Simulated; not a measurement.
**TePb (Fm-3m): modes against biaxial strain in the (001) plane**

Aim: how do the optical modes of TePb (Fm-3m) shift and split under this strain?

Method: DFT LDA, scalar-relativistic, plane waves, PAW; PAW set soft_1.

## Step 1: Starting point

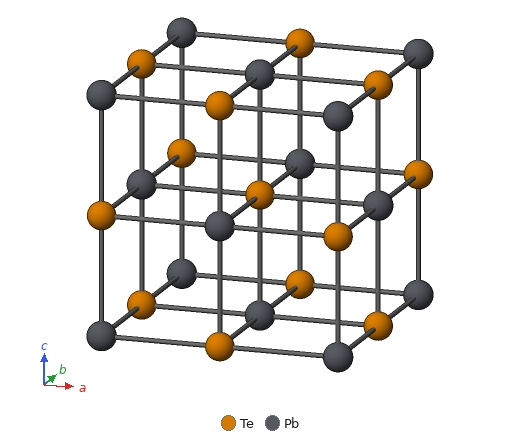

The starting structure, seen slightly off an axis (tellurium orange, lead dark grey). This picture shows the conventional cell, with its axes. Some periodic images of atoms are drawn too.

Coordinates:

```cif
data_structure
_symmetry_space_group_name_H-M 'P 1'
_symmetry_Int_Tables_number 1
_cell_length_a 4.5693
_cell_length_b 4.5693
_cell_length_c 4.5693
_cell_angle_alpha 60.000
_cell_angle_beta 60.000
_cell_angle_gamma 60.000
_cell_volume 67.46
loop_
_atom_site_label
_atom_site_type_symbol
_atom_site_fract_x
_atom_site_fract_y
_atom_site_fract_z
_atom_site_occupancy
Te1 Te 0.50000 0.50000 0.50000 1
Pb2 Pb 0.00000 0.00000 0.00000 1
```

## Step 2: Relaxation

The cell and atoms are relaxed, since residual forces and stress would shift the frequencies.

The input, input.yaml:

```yaml
crystal:
  lattice:
    - [0.0, 3.231, 3.231]
    - [3.231, 0.0, 3.231]
    - [3.231, 3.231, 0.0]
  atoms:
    - { symbol: Te, position: [0.5, 0.5, 0.5] }
    - { symbol: Pb, position: [0.0, 0.0, 0.0] }
kpoints:
  mp_grid: { grid: [8, 8, 8] }
hamiltonian:
  xc: lda
  pseudopotentials: { kind: paw, paw: { folder: soft_1 }, xc_functional: pbe }
scf:
  occupations: { method: gaussian, width: 0.02 }
output:
  forces: true
  stress: true
  eigenvalues: true
relax:
  adjacent_minimum: "off"
  f_tol: 0.005
  max_steps: 80
  cell: { stress_tol: 0.05 }
```

The run is started by

```sh
$ dft run input.yaml --threads 4 --pin off --max-ram 10240MiB --backend cpu --events-out ev --progress --plain --runs-dir out
```

Numbers of over 12 decimals in the logs are rounded to 6 here.

The program printed:

```text
Engine: dft, aarch64-unknown-linux-gnu
Pseudopotentials: kind: paw
Pseudopotential: Te, paw, valence charge 16, recommended cutoff 420 eV (normal), soft_1/Te.paw
Pseudopotential: Pb, paw, valence charge 14, recommended cutoff 420 eV (normal), soft_1/Pb.paw
Functional definition: SPW92
  exchange = slater_x
  correlation = pw_c
Crystal: 2 atoms, lattice volume = 67.459 Å³
Basis set: ecut = 420 eV, 1363 PW (Γ)
Bands: 19, of which v1, the nominal top of the filled ones, is band 15 counted from 1 (14 counted from 0)
Symmetry: 48 space group operations
Space group: Fm-3m (ITA 225), of the structure as read, at distance tolerance 4.1e-5 Å
k-points: 29 of 512
Non-local potential: Te, projectors of the file, l = 0: 2, l = 1: 2, l = 2: 2, l = 3: 1
Non-local potential: Pb, projectors of the file, l = 0: 2, l = 1: 2, l = 2: 2, l = 3: 1
PAW form: soft (Blöchl's): semilocal exchange-correlation on the pseudo side does not see the compensation charge
PAW frozen core: Te, regenerated for the run's functional, and the local potential with it (the file was generated under x = pbe(κ = 0.804, μ = 0.219515), c = pbe(β = 0.066725))
PAW frozen core: Pb, regenerated for the run's functional, and the local potential with it (the file was generated under x = pbe(κ = 0.804, μ = 0.219515), c = pbe(β = 0.066725))
PAW one-centre angular grid: Te, 590 points (default); XC on 64 Gauss nodes
PAW one-centre angular grid: Pb, 590 points (default); XC on 64 Gauss nodes
Initial density: superposition of atomic densities (chi_scale 0.1, normalization cell, long waves kept (reshape's long-wave potential 0.00 eV rms))
Initial wavefunctions: pseudopotential atomic-orbital guess
Functional: x = slater, c = lda
SCF iter   1: F=—  HF=-18432.541408 eV  |F-HF|=—  |Δ(HF+E_count)|=         —  Δρ=2.57e-2  dr2=1.25e0  ethr=3.10e-3  ⟨swp⟩=7.8  Hψ=3215  notcnv=0
preconditioner: auto → none  [insulator: Δε(μ)=0.960 eV  Ē_g=14.171 eV  σ=0.020 eV  W_gap=1.00  n_scr=14 (ndim 8)  ℏωp=20.2 eV  f_vac=0.000  D(μ)=0.00/eV (n_scr^D=0)  ε∞_Penn≈3.0]
SCF iter   2: F=—  HF=-18432.162861 eV  |F-HF|=—  |Δ(HF+E_count)|=   3.79e-1  Δρ=9.22e-3  dr2=1.13e-1  ethr=3.10e-3  ⟨swp⟩=4.0  Hψ=1306  notcnv=0
SCF iter   3: F=—  HF=-18432.119224 eV  |F-HF|=—  |Δ(HF+E_count)|=   4.36e-2  Δρ=2.95e-3  dr2=5.10e-3  ethr=3.78e-4  ⟨swp⟩=3.2  Hψ=1362  notcnv=0
SCF iter   4: F=—  HF=-18432.117809 eV  |F-HF|=—  |Δ(HF+E_count)|=   1.41e-3  Δρ=6.10e-4  dr2=2.28e-4  ethr=1.70e-5  ⟨swp⟩=2.9  Hψ=1070  notcnv=0
SCF iter   5: F=—  HF=-18432.117765 eV  |F-HF|=—  |Δ(HF+E_count)|=   4.40e-5  Δρ=6.39e-5  dr2=2.34e-6  ethr=7.60e-7  ⟨swp⟩=2.1  Hψ=715  notcnv=0
SCF iter   6: F=—  HF=-18432.117764 eV  |F-HF|=—  |Δ(HF+E_count)|=   1.18e-6  Δρ=1.51e-5  dr2=5.73e-8  ethr=3.33e-10  ⟨swp⟩=8.7  Hψ=3281  notcnv=0
SCF iter   7: F=-18432.117764 eV  HF=-18432.117764 eV  |F-HF|=4.27e-9  |Δ(HF+E_count)|=   4.18e-8  Δρ=3.01e-6  dr2=6.61e-9  ethr=1.91e-10  ⟨swp⟩=2.9  Hψ=1913  notcnv=0
SCF 1 converged in 7 iterations: F = -18432.117764 eV  dr2 = 6.61e-9
  greatest PAW one-centre occupation: 0.999 electrons in one spin orbital (limit 2), on the Te atom at site 0 (counted from 0), in its partial waves of l = 2
relax step   1: F+E_penalty+E_count = -18432.11776387 eV  Δ(F+E_penalty+E_count) = +0.000e0 eV  max|allowed force component| = 1.874e-29 eV/Å  Δτ_max = 0.0000 Å  P = -1.700 GPa  Ω = 67.459 Å³  (7 SCF iters, dr2 threshold 1.00e-7 eV, accepted)
Crystal: 2 atoms, lattice volume = 64.089 Å³
Basis set: ecut = 420 eV, 1243 PW (Γ)
Initial density: handed on by an earlier stage of this run
Initial wavefunctions: those handed on with the density
iter 1 solved again at ethr=2.34e-6 eV; its pass at ethr=3.10e-3 eV (dr2=7.02e-4 eV) is discarded
SCF iter   1: F=—  HF=-18432.130579 eV  |F-HF|=—  |Δ(HF+E_count)|=         —  Δρ=9.24e-4  dr2=6.57e-4  ethr=2.34e-6  ⟨swp⟩=3.0  Hψ=4373  notcnv=0
preconditioner: auto → none  [insulator: Δε(μ)=0.549 eV  Ē_g=14.804 eV  σ=0.020 eV  W_gap=1.00  n_scr=14 (ndim 8)  ℏωp=20.7 eV  f_vac=0.005  D(μ)=0.00/eV (n_scr^D=0)  ε∞_Penn≈3.0]
SCF iter   2: F=—  HF=-18432.130482 eV  |F-HF|=—  |Δ(HF+E_count)|=   9.70e-5  Δρ=4.12e-4  dr2=1.30e-4  ethr=2.19e-6  ⟨swp⟩=1.0  Hψ=551  notcnv=0
SCF iter   3: F=—  HF=-18432.130473 eV  |F-HF|=—  |Δ(HF+E_count)|=   8.77e-6  Δρ=4.34e-5  dr2=6.87e-7  ethr=4.35e-7  ⟨swp⟩=2.0  Hψ=625  notcnv=0
iter 4 did not close the SCF: its close was put off for the readings that it lacked (scf_convergence_deferred on its scf_iter line)
SCF iter   4: F=-18432.130473 eV  HF=-18432.130473 eV  |F-HF|=7.99e-9  |Δ(HF+E_count)|=   9.03e-8  Δρ=1.60e-5  dr2=7.13e-8  ethr=2.29e-9  ⟨swp⟩=2.9  Hψ=1094  notcnv=0
iter 5 did not close the SCF: its close was put off for the readings that it lacked (scf_convergence_deferred on its scf_iter line)
SCF iter   5: F=-18432.130473 eV  HF=-18432.130473 eV  |F-HF|=1.59e-9  |Δ(HF+E_count)|=   4.48e-9  Δρ=1.67e-6  dr2=1.59e-9  ethr=2.38e-10  ⟨swp⟩=2.0  Hψ=772  notcnv=0
SCF iter   6: F=-18432.130473 eV  HF=-18432.130473 eV  |F-HF|=2.55e-11  |Δ(HF+E_count)|=  6.77e-10  Δρ=2.54e-7  dr2=3.83e-11  ethr=5.30e-12  ⟨swp⟩=2.7  Hψ=2105  notcnv=0
SCF 2 converged in 6 iterations: F = -18432.130473 eV  dr2 = 3.83e-11
relax step   2: F+E_penalty+E_count = -18432.13047339 eV  Δ(F+E_penalty+E_count) = -1.271e-2 eV  max|allowed force component| = 8.441e-29 eV/Å  Δτ_max = 0.0000 Å  P = +0.674 GPa  Ω = 64.089 Å³  energy of the carried Pulay correction = +7.215e-4 eV  (6 SCF iters, dr2 threshold 2.00e-7 eV, accepted)
Crystal: 2 atoms, lattice volume = 65.012 Å³
iter 1 solved again at ethr=3.66e-7 eV; its pass at ethr=3.10e-3 eV (dr2=1.10e-4 eV) is discarded
SCF iter   1: F=—  HF=-18432.132060 eV  |F-HF|=—  |Δ(HF+E_count)|=         —  Δρ=2.63e-4  dr2=5.44e-5  ethr=3.66e-7  ⟨swp⟩=2.8  Hψ=3954  notcnv=0
preconditioner: auto → none  [insulator: Δε(μ)=0.578 eV  Ē_g=14.754 eV  σ=0.020 eV  W_gap=1.00  n_scr=14 (ndim 8)  ℏωp=20.6 eV  f_vac=0.009  D(μ)=0.00/eV (n_scr^D=0)  ε∞_Penn≈2.9]
SCF iter   2: F=—  HF=-18432.132053 eV  |F-HF|=—  |Δ(HF+E_count)|=   6.96e-6  Δρ=1.21e-4  dr2=1.13e-5  ethr=1.81e-7  ⟨swp⟩=1.0  Hψ=551  notcnv=0
iter 3 did not close the SCF: its close was put off for the readings that it lacked (scf_convergence_deferred on its scf_iter line)
SCF iter   3: F=-18432.132053 eV  HF=-18432.132053 eV  |F-HF|=7.81e-9  |Δ(HF+E_count)|=   4.35e-7  Δρ=1.30e-5  dr2=4.08e-8  ethr=3.77e-8  ⟨swp⟩=2.0  Hψ=656  notcnv=0
iter 4 did not close the SCF: its close was put off for the readings that it lacked (scf_convergence_deferred on its scf_iter line)
SCF iter   4: F=-18432.132053 eV  HF=-18432.132053 eV  |F-HF|=4.78e-9  |Δ(HF+E_count)|=   6.03e-8  Δρ=4.77e-6  dr2=8.43e-9  ethr=1.36e-10  ⟨swp⟩=2.2  Hψ=881  notcnv=0
iter 5 did not close the SCF: its close was put off for the readings that it lacked (scf_convergence_deferred on its scf_iter line)
SCF iter   5: F=-18432.132053 eV  HF=-18432.132053 eV  |F-HF|=8.84e-10  |Δ(HF+E_count)|=   1.60e-9  Δρ=1.43e-6  dr2=9.14e-10  ethr=2.81e-11  ⟨swp⟩=2.0  Hψ=827  notcnv=0
SCF iter   6: F=-18432.132053 eV  HF=-18432.132053 eV  |F-HF|=2.18e-11  |Δ(HF+E_count)|=  4.51e-10  Δρ=2.36e-7  dr2=2.70e-11  ethr=3.05e-12  ⟨swp⟩=2.3  Hψ=1762  notcnv=0
SCF 3 converged in 6 iterations: F = -18432.132053 eV  dr2 = 2.70e-11
relax step   3: F+E_penalty+E_count = -18432.13205305 eV  Δ(F+E_penalty+E_count) = -1.580e-3 eV  max|allowed force component| = 3.892e-29 eV/Å  Δτ_max = 0.0000 Å  P = -0.045 GPa  Ω = 65.012 Å³  energy of the carried Pulay correction = +5.179e-4 eV  (6 SCF iters, dr2 threshold 2.00e-7 eV, accepted)
Initial wavefunctions: pseudopotential atomic-orbital guess (no wavefunctions were taken with the density)
iter 1 solved again at ethr=2.25e-7 eV; its pass at ethr=3.10e-3 eV (dr2=6.75e-5 eV) is discarded
SCF iter   1: F=—  HF=-18432.131544 eV  |F-HF|=—  |Δ(HF+E_count)|=         —  Δρ=5.30e-5  dr2=3.26e-7  ethr=2.25e-7  ⟨swp⟩=3.4  Hψ=4875  notcnv=0
preconditioner: auto → none  [insulator: Δε(μ)=0.578 eV  Ē_g=14.755 eV  σ=0.020 eV  W_gap=1.00  n_scr=14 (ndim 8)  ℏωp=20.6 eV  f_vac=0.009  D(μ)=0.00/eV (n_scr^D=0)  ε∞_Penn≈2.9]
SCF iter   2: F=—  HF=-18432.131545 eV  |F-HF|=—  |Δ(HF+E_count)|=   1.28e-6  Δρ=2.43e-5  dr2=5.73e-8  ethr=1.09e-9  ⟨swp⟩=2.3  Hψ=984  notcnv=0
SCF iter   3: F=—  HF=-18432.131545 eV  |F-HF|=—  |Δ(HF+E_count)|=   1.70e-8  Δρ=4.64e-6  dr2=2.08e-9  ethr=1.91e-10  ⟨swp⟩=2.0  Hψ=986  notcnv=0
SCF iter   4: F=—  HF=-18432.131545 eV  |F-HF|=—  |Δ(HF+E_count)|=   1.07e-9  Δρ=5.00e-7  dr2=5.56e-11  ethr=6.92e-12  ⟨swp⟩=2.0  Hψ=775  notcnv=0
iter 5 did not close the SCF: its close was put off for the readings that it lacked (scf_convergence_deferred on its scf_iter line)
SCF iter   5: F=-18432.131545 eV  HF=-18432.131545 eV  |F-HF|=3.64e-12  |Δ(HF+E_count)|=  3.64e-12  Δρ=7.98e-8  dr2=1.47e-12  ethr=1.00e-12  ⟨swp⟩=1.0  Hψ=551  notcnv=0
SCF iter   6: F=-18432.131545 eV  HF=-18432.131545 eV  |F-HF|=7.28e-12  |Δ(HF+E_count)|=  3.64e-12  Δρ=6.71e-9  dr2=1.11e-14  ethr=1.00e-12  ⟨swp⟩=5.0  Hψ=2525  notcnv=0
SCF 4 converged in 6 iterations: F = -18432.131545 eV  dr2 = 1.11e-14
relax step   4: F+E_penalty+E_count = -18432.13154490 eV  Δ(F+E_penalty+E_count) = +5.082e-4 eV  max|allowed force component| = 3.274e-29 eV/Å  Δτ_max = 0.0000 Å  P = -0.048 GPa  Ω = 65.012 Å³  stress off target by 4.79e-2 GPa  SCF on the basis re-selected at this cell (its energy is not comparable with the rows above)  (6 SCF iters)
basis re-selected at this cell: Δ(F+E_penalty+E_count) = +5.082e-4 eV, ΔP = -0.003 GPa vs the last step (what re-selecting the basis moved, of the pressure what is left beyond the Pulay correction that the steps carried, after the strain that the cell walked since its last selection, with what the two solves' SCF thresholds leave and, on support functions, any second-order correction that the steps lacked; it is no m [...]
SCF converged after 6 iterations
Free energy (F): -18432.131545 eV
Harris-Foulkes:  -18432.131545 eV  (|F-HF|=7.28e-12)
Internal energy: -18432.131545 eV  (E = F + TS)
E sigma→0 (E₀):  -18432.131545 eV
Fermi energy:    9.320521 eV
--- Per-component energies (eV) ---
  E_band       = -308.072308
  E_kinetic    = 467.049147
  E_local      = -2671.319475  (includes V_loc(G=0)·N_el)
  E_nonlocal   = 381.256050
  E_hartree    = 1213.259587
  E_xc         = -327.274363
  E_vxc        = -242.489055  (∫ρ·V_xc dr)
  E_paw        = -14607.421443  (= ΣΔE_a)
  E_vpaw       = -669.088213  (= ΣTr[D̂ρ^β])
  E_aug_tail   = 0.000065  (compensation charges beyond the density's cutoff)
  E_ewald      = -2888.282132
  E_core_change = 0.601018  (= ΣΔE_core)
  E_smearing   = -0.000000  (= −TS)
  E_closure    = 0.000000  (closes the sum)
  Σ components = -18432.131545   (vs F -18432.131545, Δ=0.00e0)
--- Forces (eV/Å), atoms counted from 1 ---
  atom   1  Te     0.00000000    -0.00000000    -0.00000000
  atom   2  Pb    -0.00000000     0.00000000     0.00000000
  max |Σ_I F_I| component: 5.23e-29 eV/Å
--- Stress (GPa, compression-positive) ---
       -0.047878      -0.000000      -0.000000
       -0.000000      -0.047878       0.000000
       -0.000000       0.000000      -0.047878
  P = ⅓ Tr σ = -0.0479 GPa (-0.479 kbar)
--- Band table (eV; the first three rows and the last of 29) ---
  k-point 0: bands = [... 11 lower, 3.3865, 7.5677, 7.5677, 7.5677, 13.0793, 13.0793, 13.0793, 14.8097]
  k-point 1: bands = [... 11 lower, 2.9101, 7.6108, 7.6108, 7.8388, 12.2773, 12.4677, 12.4677, 14.5938]
  k-point 2: bands = [... 11 lower, 1.8584, 7.7450, 7.7450, 8.3220, 11.0661, 11.4064, 11.4064, 14.9046]
  k-point 28: bands = [... 11 lower, 0.8205, 4.9952, 4.9952, 8.6435, 10.5989, 14.2364, 14.2364, 15.9309]
--- Relaxed structure (3 steps of the walk, 3 accepted, 1 SCFs on fresh bases) ---
  F+E_penalty+E_count = -18432.13154490 eV   max|allowed force component| = 3.274e-29 eV/Å   (the final SCF, on the basis selected at the relaxed cell)
  cell:  # Å, volume = 65.0115 Å³
    - [0, 3.191441, 3.191441]
    - [3.191441, 0, 3.191441]
    - [3.191441, 3.191441, 0]
  atoms:
    - { symbol: Te, position: [0.500000, 0.500000, 0.500000] }
    - { symbol: Pb, position: [0, 0, 0] }
```

Run time: 4.8 s. Hardware: 4 threads of Arm Neoverse N1, shared host; peak memory 0.35 GiB; 17 s of CPU time.

The steps of the relaxation:

```csv
step,energy less that of the first step (eV),largest force component (eV/Å),pressure (GPa),volume (Å³)
1,0.0000,0.0000,-1.70,67.46
2,-0.0127,0.0000,0.67,64.09
3,-0.0143,0.0000,-0.05,65.01
4*,-0.0138,0.0000,-0.05,65.01
```

Relaxation steps marked * repeat the geometry before them on a plane-wave basis chosen anew for their cell, so energy and pressure can jump there.

Forces are held to the 48 operations that the run works with; a distortion that breaks them can't arise in this run.

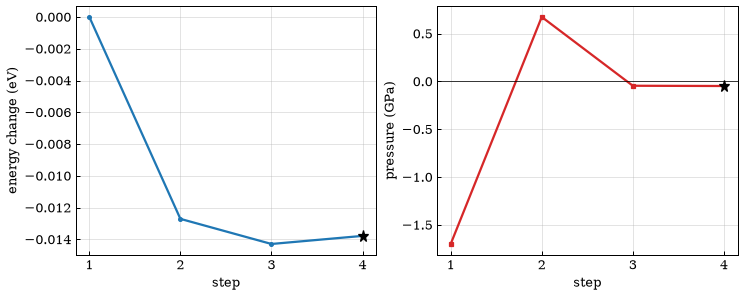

Energy and pressure along the relaxation. Stars mark steps on a basis chosen anew.

```csv
"conventional cell, symmetrised",before,after,change
a (Å),6.462,6.383,-1.2 %
b (Å),6.462,6.383,-1.2 %
c (Å),6.462,6.383,-1.2 %
volume (Å³/atom),33.73,32.51,-3.6 %
```

Final coordinates:

```xyz
2
Lattice="0.0000 3.1914 3.1914 3.1914 0.0000 3.1914 3.1914 3.1914 0.0000" Properties=species:S:1:pos:R:3 pbc="T T T"
Te    3.1914    3.1914    3.1914
Pb    0.0000    0.0000    0.0000
```

Numbers from this step:

| Item | Value |
| --- | --- |
| pressure | -0.04788 GPa |
| gap on the k-mesh | 0.5784 eV |
| volume per atom | 32.51 Å³ |

In this step the volume went from 33.73 to 32.51 Å³/atom.

## Step 3: Relaxation

The relaxation is repeated from its end, on the mesh and smearing that suit the cell and gap now reached.

input.yaml, the sections that differ from step 2:

```yaml
crystal:
  lattice:
    - [0.0, 3.1914409327, 3.1914409327]
    - [3.1914409327, 0.0, 3.1914409327]
    - [3.1914409327, 3.1914409327, 0.0]
  atoms:
    - { symbol: Te, position: [0.5, 0.5, 0.5] }
    - { symbol: Pb, position: [0.0, 0.0, 0.0] }
kpoints:
  mp_grid: { grid: [10, 10, 10] }
# hamiltonian, scf, output, relax: as in step 2
```

The program printed:

```text
[...]
Crystal: 2 atoms, lattice volume = 65.012 Å³
Basis set: ecut = 420 eV, 1243 PW (Γ)
Bands: 19, of which v1, the nominal top of the filled ones, is band 15 counted from 1 (14 counted from 0)
Symmetry: 48 space group operations
[...]
k-points: 47 of 1000
[...]
k-point 46: bands = [... 11 lower, 0.9086, 4.7593, 5.2886, 8.2142, 11.1645, 13.6770, 14.8035, 15.4389]
--- Relaxed structure (2 steps of the walk, 2 accepted, 1 SCFs on fresh bases) ---
[...]
cell:  # Å, volume = 64.8989 Å³
    - [0, 3.189597, 3.189597]
    - [3.189597, 0, 3.189597]
    - [3.189597, 3.189597, 0]
  atoms:
    - { symbol: Te, position: [0.5, 0.5, 0.5] }
    - { symbol: Pb, position: [0, 0, 0] }
[key lines of the parts left out:]
SCF converged after 7 iterations
Free energy (F): -18432.131847 eV
Fermi energy:    9.348023 eV
P = ⅓ Tr σ = 0.0259 GPa (0.259 kbar)
```

The job ended after 5.4 s (4 threads; peak memory 0.38 GiB; 20 s of CPU time).

Little changed from the start: no atom moved by 0.005 Å and no cell edge by 0.1 %.

Numbers from this step:

```yaml
pressure: 0.02589 GPa
gap_on_the_k_mesh: 0.5748 eV
volume_per_atom: 32.45 Å³
```

In this step the volume went from 32.51 to 32.45 Å³/atom.

## Step 4: Tight relaxation

A first tight relaxation and response on 12×12×12 k points, not shown, drew a warning on the mesh, so the tight relaxation is repeated on 20×20×20 points.

input.yaml, the sections that differ from step 3:

```yaml
crystal:
  lattice:
    - [0.0, 3.1901259266, 3.1901259266]
    - [3.1901259266, 0.0, 3.1901259266]
    - [3.1901259266, 3.1901259266, 0.0]
  atoms:
    - { symbol: Te, position: [0.5, 0.5, 0.5] }
    - { symbol: Pb, position: [0.0, 0.0, 0.0] }
kpoints:
  mp_grid: { grid: [20, 20, 20] }
scf:
  occupations: { method: fixed }
relax:
  adjacent_minimum: "off"
  f_tol: 0.001
  max_steps: 60
  cell: { stress_tol: 0.01 }
# hamiltonian, output: as in step 3
```

The program printed:

```text
[...]
Crystal: 2 atoms, lattice volume = 64.931 Å³
Basis set: ecut = 420 eV, 1243 PW (Γ)
Bands: 19, of which v1, the nominal top of the filled ones, is band 15 counted from 1 (14 counted from 0)
Symmetry: 48 space group operations
[...]
k-points: 256 of 8000
[...]
k-point 255: bands = [... 11 lower, 0.8369, 5.0067, 5.0067, 8.6620, 10.6186, 14.2567, 14.2567, 15.9553]
--- Relaxed structure (1 steps of the walk, 1 accepted, 1 SCFs on fresh bases) ---
[...]
cell:  # Å, volume = 64.9312 Å³
    - [0.0, 3.1901259266, 3.1901259266]
    - [3.1901259266, 0.0, 3.1901259266]
    - [3.1901259266, 3.1901259266, 0.0]
  atoms:
    - { symbol: Te, position: [0.500000, 0.500000, 0.500000] }
    - { symbol: Pb, position: [0.0, 0.0, 0.0] }
[key lines of the parts left out:]
SCF converged after 6 iterations
Free energy (F): -18432.131796 eV
Fermi energy:    9.052295 eV
P = ⅓ Tr σ = -0.0005 GPa (-0.005 kbar)
```

The job ended after 19 s (4 threads; peak memory 0.55 GiB).

Little changed from the start: no atom moved by 0.005 Å and no cell edge by 0.1 %.

This step gave:

| Item | Value |
| --- | --- |
| pressure | -4.92e-4 GPa |
| gap on the k-mesh | 0.5759 eV |
| volume per atom | 32.47 Å³ |

The forces vanish by symmetry and the pressure is 0.000 GPa, within the tolerances set. The cell now holds 32.47 Å³/atom.

(Continued in part 2 of 3.)

[Logs are printed without paths, hosts, clocks, repeated set-up lines and the standing remarks that a program may print on its own settings, such as how far it seeks lower states.]

[Hosts, paths, dates, database ids (printed as entryN), source tags and the programs' standing remarks are cut or masked in the printed files.]
